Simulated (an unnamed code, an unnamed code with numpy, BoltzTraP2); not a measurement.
# Al2O3 (Corundum): deformation potentials from strained cells

Wanted: volume and shear deformation potentials of Al2O3 (Corundum), with elastic constants from the same runs.

Method: DFT LDA, scalar-relativistic, plane waves, PAW, in the unnamed code.

Report form: the programs' logs are mostly left out.

### Step 1. The starting structure

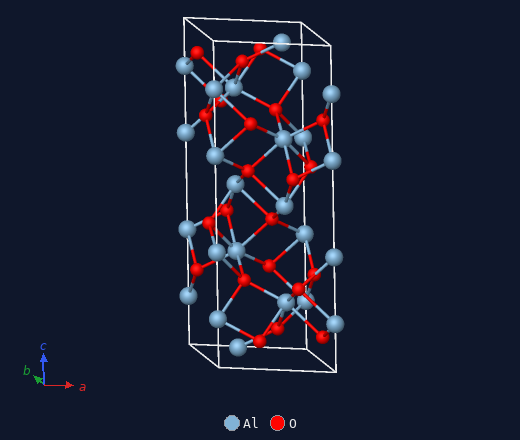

The cell as given, slightly off an axis (aluminium light blue, oxygen red). This picture shows the conventional cell, with its axes. Some periodic images of atoms are drawn too.

### Step 2. The cell as tabulated

The cell keeps its given size, so that the results do not carry the functional's error in volume. The ions relax in it.

File input.yaml:

```yaml
crystal:
  lattice:
    - [2.38025, 1.374238, 4.331867]
    - [-2.38025, 1.374238, 4.331867]
    - [0.0, -2.748476, 4.331867]
  atoms:
    - { symbol: Al, position: [0.35216, 0.35216, 0.35216] }
    - { symbol: Al, position: [0.14784, 0.14784, 0.14784] }
    - { symbol: Al, position: [0.64784, 0.64784, 0.64784] }
    - { symbol: Al, position: [0.85216, 0.85216, 0.85216] }
    - { symbol: O, position: [0.55668, 0.94332, 0.25] }
    - { symbol: O, position: [0.25, 0.55668, 0.94332] }
    - { symbol: O, position: [0.94332, 0.25, 0.55668] }
    - { symbol: O, position: [0.44332, 0.05668, 0.75] }
    - { symbol: O, position: [0.75, 0.44332, 0.05668] }
    - { symbol: O, position: [0.05668, 0.75, 0.44332] }
kpoints:
  mp_grid: { grid: [6, 6, 6] }
hamiltonian:
  xc: lda
scf:
  occupations: { method: gaussian, width: 0.02 }
output:
  forces: true
  stress: true
  eigenvalues: true
  populations: true
relax:
  adjacent_minimum: "off"
  f_tol: 0.001
  max_steps: 60
```

Command:

```sh
> dft run input.yaml --threads 4 --pin off --max-ram 16384MiB --backend cpu --events-out ev --progress --plain --runs-dir out
```

The job ended after 10 s (4 threads of Arm Neoverse N1, shared host; peak memory 0.42 GiB; 38 s of CPU time).

Hardly anything moved in the relaxation; the energy changed by under 0.2 meV an atom.

This step gave:

| Quantity | Value |
| --- | --- |
| free energy | -5399.8269 eV |
| pressure | -5.238 GPa |
| energy per atom | -539.9827 eV |
| volume per atom | 8.502 Å³ |
| VBM k | 0, 0, 0 |
| CBM k | 0, 0, 0 |
| gap on the ground-state mesh | 6.179 eV |
| direct gap on the ground-state mesh | 6.179 eV |

### Step 3. Effective masses

The curvature is taken from levels at small steps around each extremum, in 13 directions and at two step lengths.

File input.yaml:

```yaml
crystal:
  lattice:
    - [2.3802500188, 1.3742379891, 4.331867]
    - [-2.3802500188, 1.3742379891, 4.331867]
    - [0.0, -2.7484759782, 4.331867]
  atoms:
    - { symbol: Al, position: [0.3520371643, 0.3520371643, 0.3520371643] }
    - { symbol: Al, position: [0.1479628357, 0.1479628357, 0.1479628357] }
    - { symbol: Al, position: [0.6479628357, 0.6479628357, 0.6479628357] }
    - { symbol: Al, position: [0.8520371643, 0.8520371643, 0.8520371643] }
    - { symbol: O, position: [0.5556425398, 0.9443574602, 0.25] }
    - { symbol: O, position: [0.25, 0.5556425398, 0.9443574602] }
    - { symbol: O, position: [0.9443574602, 0.25, 0.5556425398] }
    - { symbol: O, position: [0.4443574602, 0.0556425398, 0.75] }
    - { symbol: O, position: [0.75, 0.4443574602, 0.0556425398] }
    - { symbol: O, position: [0.0556425398, 0.75, 0.4443574602] }
kpoints:
  mp_grid: { grid: [6, 6, 6] }
hamiltonian:
  xc: lda
scf:
  occupations: { method: gaussian, width: 0.01 }
  n_extra_bands: 16
output:
  eigenvalues: true
  eigenstates:
    kpoints:
      - [0.0, 0.0, 0.0]
      - [0.003030628, -0.003030628, 0.0]
      - [0.001749734, 0.001749734, -0.003499468]
      - [0.005515504, 0.005515504, 0.005515504]
      - [0.003380227, -0.000905729, -0.002474498]
      - [0.000905729, -0.003380227, 0.002474498]
      - [0.006043028, 0.001757073, 0.003900051]
      - [-0.001757073, -0.006043028, -0.003900051]
      [... 151 more points cut here ...]
checkpoint:
  read: start.run
  write: ck
  compress: false
  write_wavefunctions: false
  write_every: 100000
```

It took 11 s on 4 threads; peak memory 0.49 GiB; 43 s of CPU time.

This step gave:

```
gap                             : 6.179 eV
least direct gap at the extrema : 6.179 eV
```

Principal masses from central differences at 0.008 and 0.03 1/Å; none where several bands meet, where no mass tensor could be fitted or where the gap at the point is too small for a parabola. Band extrema:

| band | point | k1 | k2 | k3 | valleys in the zone | degeneracy | E - E_VBM (eV) | direct gap there (eV) | m1 (m_e) | m2 (m_e) | m3 (m_e) | DOS mass of one valley (m_e) | conductivity mass (m_e) | non-parabolicity (1/eV) |
| --- | --- | --- | --- | --- | --- | --- | --- | --- | --- | --- | --- | --- | --- | --- |
| conduction | Γ | 0 | 0 | 0 | 1 | 1 | 6.179 | 6.179 | 0.382 | 0.382 | 0.411 | 0.392 | 0.391 | - |
| valence | Γ | 0 | 0 | 0 | 1 | 1 | 0 | 6.179 | - | - | - | - | - | - |
| valence | F | 0 | -0.5 | -0.5 | 3 | 1 | -0.237 | 9.634 | 1.02 | 3.02 | 13.2 | 3.44 | 2.16 | - |

The refined gap is 6.179 eV, within a few meV of the value on the ground-state mesh.

### Step 4. Strained cell: uniform, +0.5 %

Uniform scaling of the cell gives the volume potentials and the stiffness against it.

The cell differs from the one that the last finished run ended in (a 5.130 → 5.156 Å, b 5.130 → 5.156 Å, c 5.130 → 5.156 Å).

File input.yaml:

```yaml
crystal:
  lattice:
    - [2.3921512689, 1.3811091791, 4.353526335]
    - [-2.3921512689, 1.3811091791, 4.353526335]
    - [0.0, -2.7622183581, 4.353526335]
  atoms:
    - { symbol: Al, position: [0.3520371643, 0.3520371643, 0.3520371643] }
    - { symbol: Al, position: [0.1479628357, 0.1479628357, 0.1479628357] }
    - { symbol: Al, position: [0.6479628357, 0.6479628357, 0.6479628357] }
    - { symbol: Al, position: [0.8520371643, 0.8520371643, 0.8520371643] }
    - { symbol: O, position: [0.5556425398, 0.9443574602, 0.25] }
    - { symbol: O, position: [0.25, 0.5556425398, 0.9443574602] }
    - { symbol: O, position: [0.9443574602, 0.25, 0.5556425398] }
    - { symbol: O, position: [0.4443574602, 0.0556425398, 0.75] }
    - { symbol: O, position: [0.75, 0.4443574602, 0.0556425398] }
    - { symbol: O, position: [0.0556425398, 0.75, 0.4443574602] }
kpoints:
  mp_grid: { grid: [6, 6, 6] }
hamiltonian:
  xc: lda
scf:
  occupations: { method: gaussian, width: 0.01 }
  n_extra_bands: 10
output:
  forces: true
  stress: true
  eigenvalues: true
  eigenstates: { kpoints: [[0.0, 0.0, 0.0], [0.0, 0.0, 0.0]] }
  write_potential: true
  volumetric_format: npy
relax:
  adjacent_minimum: "off"
  f_tol: 0.002
  max_steps: 30
```

Run time: 9.8 s. Hardware: 4 threads; peak memory 0.4 GiB.

No atom moved by 0.005 Å in the relaxation.

From the run's Fermi level; bands 1 to 24 are filled. Levels at the listed points:

| k1 | k2 | k3 | band 22 (eV) | band 23 (eV) | band 24 (eV) | band 25 (eV) | band 26 (eV) | band 27 (eV) |
| --- | --- | --- | --- | --- | --- | --- | --- | --- |
| 0 | 0 | 0 | -3.01 | -3.01 | -2.997 | 2.997 | 5.863 | 7.366 |
| 0 | 0 | 0 | -3.01 | -3.01 | -2.997 | 2.997 | 5.863 | 7.366 |

The pressure is -8.67 GPa.

### Step 5. Strained cell: uniform, -0.5 %

The same strain reversed: the difference of the two runs gives the linear term.

The cell differs from the one that the last finished run ended in (a 5.156 → 5.105 Å, b 5.156 → 5.105 Å, c 5.156 → 5.105 Å).

input.yaml: that of step 4 with these lines changed.

```diff
@@ -2,5 +2,5 @@
   lattice:
-    - [2.3921512689, 1.3811091791, 4.353526335]
-    - [-2.3921512689, 1.3811091791, 4.353526335]
-    - [0.0, -2.7622183581, 4.353526335]
+    - [2.3683487688, 1.3673667992, 4.310207665]
+    - [-2.3683487688, 1.3673667992, 4.310207665]
+    - [0.0, -2.7347335983, 4.310207665]
   atoms:
```

Run time: 7.2 s. Hardware: 4 threads; peak memory 0.4 GiB.

Hardly anything moved in the relaxation; the energy changed by under 0.2 meV an atom.

From the run's Fermi level; bands 1 to 24 are filled. Levels at the listed points:

| k1 | k2 | k3 | band 22 (eV) | band 23 (eV) | band 24 (eV) | band 25 (eV) | band 26 (eV) | band 27 (eV) |
| --- | --- | --- | --- | --- | --- | --- | --- | --- |
| 0 | 0 | 0 | -3.209 | -3.209 | -3.183 | 3.183 | 5.906 | 7.555 |
| 0 | 0 | 0 | -3.209 | -3.209 | -3.183 | 3.183 | 5.906 | 7.555 |

The pressure is -1.57 GPa.

### Step 6. Strained cell: along x, +0.5 %

A stretch along x gives the potentials and stresses for that axis.

The cell differs from the one that the last finished run ended in (a 5.105 → 5.136 Å, b 5.105 → 5.136 Å, c 5.105 → 5.130 Å, γ 55.3 → 55.5°).

input.yaml: that of step 5 with these lines changed.

```diff
@@ -2,5 +2,5 @@
   lattice:
-    - [2.3683487688, 1.3673667992, 4.310207665]
-    - [-2.3683487688, 1.3673667992, 4.310207665]
-    - [0.0, -2.7347335983, 4.310207665]
+    - [2.3921512689, 1.3742379891, 4.331867]
+    - [-2.3921512689, 1.3742379891, 4.331867]
+    - [0.0, -2.7484759782, 4.331867]
   atoms:
```

Elapsed: 19 s, on 4 threads; peak memory 0.46 GiB.

Hardly anything moved in the relaxation; the energy changed by under 0.2 meV an atom.

From the run's Fermi level; bands 1 to 24 are filled. Levels at the listed points:

| k1 | k2 | k3 | band 22 (eV) | band 23 (eV) | band 24 (eV) | band 25 (eV) | band 26 (eV) | band 27 (eV) |
| --- | --- | --- | --- | --- | --- | --- | --- | --- |
| 0 | 0 | 0 | -3.103 | -3.074 | -3.048 | 3.048 | 5.852 | 7.429 |
| 0 | 0 | 0 | -3.103 | -3.074 | -3.048 | 3.048 | 5.852 | 7.429 |

### Step 7. Strained cell: along x, -0.5 %

The opposite sign, so that central differences cancel the even orders.

The cell differs from the one that the last finished run ended in (a 5.136 → 5.125 Å, b 5.136 → 5.125 Å, γ 55.5 → 55.1°).

input.yaml: that of step 6 with these lines changed.

```diff
@@ -2,4 +2,4 @@
   lattice:
-    - [2.3921512689, 1.3742379891, 4.331867]
-    - [-2.3921512689, 1.3742379891, 4.331867]
+    - [2.3683487688, 1.3742379891, 4.331867]
+    - [-2.3683487688, 1.3742379891, 4.331867]
     - [0.0, -2.7484759782, 4.331867]
```

The job ended after 20 s (4 threads; peak memory 0.46 GiB).

Hardly anything moved in the relaxation; the energy changed by under 0.2 meV an atom.

From the run's Fermi level; bands 1 to 24 are filled. Levels at the listed points:

| k1 | k2 | k3 | band 22 (eV) | band 23 (eV) | band 24 (eV) | band 25 (eV) | band 26 (eV) | band 27 (eV) |
| --- | --- | --- | --- | --- | --- | --- | --- | --- |
| 0 | 0 | 0 | -3.153 | -3.139 | -3.122 | 3.122 | 5.909 | 7.484 |
| 0 | 0 | 0 | -3.153 | -3.139 | -3.122 | 3.122 | 5.909 | 7.484 |

### Step 8. Strained cell: along z, +0.5 %

A stretch along z gives the potentials and stresses for that axis.

The cell differs from the one that the last finished run ended in (a 5.125 → 5.149 Å, b 5.125 → 5.149 Å, c 5.130 → 5.149 Å).

input.yaml: that of step 7 with these lines changed.

```diff
@@ -2,5 +2,5 @@
   lattice:
-    - [2.3683487688, 1.3742379891, 4.331867]
-    - [-2.3683487688, 1.3742379891, 4.331867]
-    - [0.0, -2.7484759782, 4.331867]
+    - [2.3802500188, 1.3742379891, 4.353526335]
+    - [-2.3802500188, 1.3742379891, 4.353526335]
+    - [0.0, -2.7484759782, 4.353526335]
   atoms:
```

The job ended after 9.8 s (4 threads; peak memory 0.4 GiB; 37 s of CPU time).

From the run's Fermi level; bands 1 to 24 are filled. Levels at the listed points:

| k1 | k2 | k3 | band 22 (eV) | band 23 (eV) | band 24 (eV) | band 25 (eV) | band 26 (eV) | band 27 (eV) |
| --- | --- | --- | --- | --- | --- | --- | --- | --- |
| 0 | 0 | 0 | -3.093 | -3.064 | -3.064 | 3.064 | 5.915 | 7.416 |
| 0 | 0 | 0 | -3.093 | -3.064 | -3.064 | 3.064 | 5.915 | 7.416 |

### Step 9. Strained cell: along z, -0.5 %

The cell differs from the one that the last finished run ended in (a 5.149 → 5.112 Å, b 5.149 → 5.112 Å, c 5.149 → 5.112 Å, α 55.1 → 55.5°, β 55.1 → 55.5°, γ 55.1 → 55.5°).

input.yaml: that of step 8 with these lines changed.

```diff
@@ -2,5 +2,5 @@
   lattice:
-    - [2.3802500188, 1.3742379891, 4.353526335]
-    - [-2.3802500188, 1.3742379891, 4.353526335]
-    - [0.0, -2.7484759782, 4.353526335]
+    - [2.3802500188, 1.3742379891, 4.310207665]
+    - [-2.3802500188, 1.3742379891, 4.310207665]
+    - [0.0, -2.7484759782, 4.310207665]
   atoms:
```

Run time: 10 s. Hardware: 4 threads; peak memory 0.4 GiB.

From the run's Fermi level; bands 1 to 24 are filled. Levels at the listed points:

| k1 | k2 | k3 | band 22 (eV) | band 23 (eV) | band 24 (eV) | band 25 (eV) | band 26 (eV) | band 27 (eV) |
| --- | --- | --- | --- | --- | --- | --- | --- | --- |
| 0 | 0 | 0 | -3.168 | -3.168 | -3.099 | 3.099 | 5.841 | 7.491 |
| 0 | 0 | 0 | -3.168 | -3.168 | -3.099 | 3.099 | 5.841 | 7.491 |

### Step 10. Deformation potentials

Levels of different cells share no zero. Differences between bands need none; single edges are taken against the potential at the nuclei.

This step: DFT LDA, scalar-relativistic, plane waves, PAW (unnamed code with numpy post-processing).

This step gave:

```
modulus for uniform scaling (Voigt)     : 236.6 GPa
conduction volume potential             : -11.17 eV, from the electrostatic potential at the nuclei
valence volume potential                : 1.193 eV, from the electrostatic potential at the nuclei
longitudinal constants                  : 464.1, 464.1, 466.9 GPa, along x, y and z of the run's Cartesian frame, ions relaxed
bulk modulus                            : 236.3 GPa
volume deformation potential of the gap : -12.37 eV, dE_gap/dlnV
pressure coefficient of the gap         : 52.3 meV/GPa
```

Central differences at +-0.005; hydro per unit volume strain; mean over a degenerate set; potential at the nuclei: smooth potential under a Gaussian of 0.2 Å, mean over atoms; neither reference gives absolute potentials; axial rows are left out, since a level close to the edge can cross it under strain. Deformation, by row:

| strain | band | point | kx (Å⁻¹) | ky (Å⁻¹) | kz (Å⁻¹) | dE/d(strain), from the electrostatic potential at the nuclei (eV) | the same from the deepest semicore band (eV) | lowest branch less the mean (eV) | highest branch less the mean (eV) |
| --- | --- | --- | --- | --- | --- | --- | --- | --- | --- |
| hydro | conduction | Γ | 0 | 0 | 0 | -11.17 | - | - | - |
| hydro | valence | Γ | 0 | 0 | 0 | 1.193 | - | - | - |

One per cent more volume, by uniform scaling, moves the gap of 6.18 eV by -124 meV.

### Step 11. Results

* modulus for uniform scaling (Voigt): 236.6 GPa
* conduction volume potential: -11.17 eV, from the electrostatic potential at the nuclei
* valence volume potential: 1.193 eV, from the electrostatic potential at the nuclei
* longitudinal constants: 464.1, 464.1, 466.9 GPa, along x, y and z of the run's Cartesian frame, ions relaxed
* bulk modulus: 236.3 GPa
* volume deformation potential of the gap: -12.37 eV, dE_gap/dlnV
* pressure coefficient of the gap: 52.3 meV/GPa

What this shows: The gap changes by -12.37 eV per unit of uniform volume strain, and by 52 meV per GPa of hydrostatic pressure. Uniform shrinking of the cell opens the gap. Differences between bands need no reference. Shifts of a single edge depend on the reference, and the one used here is not absolute. The cell is held at the given size, where this functional leaves a pressure of -5.2 GPa; gaps, masses and elastic constants belong to that cell. Heavy hole masses rest on level differences of a few meV, which the changing plane-wave count disturbs at this cutoff; they can be off by a quarter.

[Launcher and loader lines and one remark on files are left out of these logs.]

[Logs are printed without paths, hosts, clocks, repeated set-up lines and the standing remarks that a program may print on its own settings, such as how far it seeks lower states.]

[Hosts, paths, dates, database ids (printed as entryN), source tags and the programs' standing remarks are cut or masked in the printed files.]
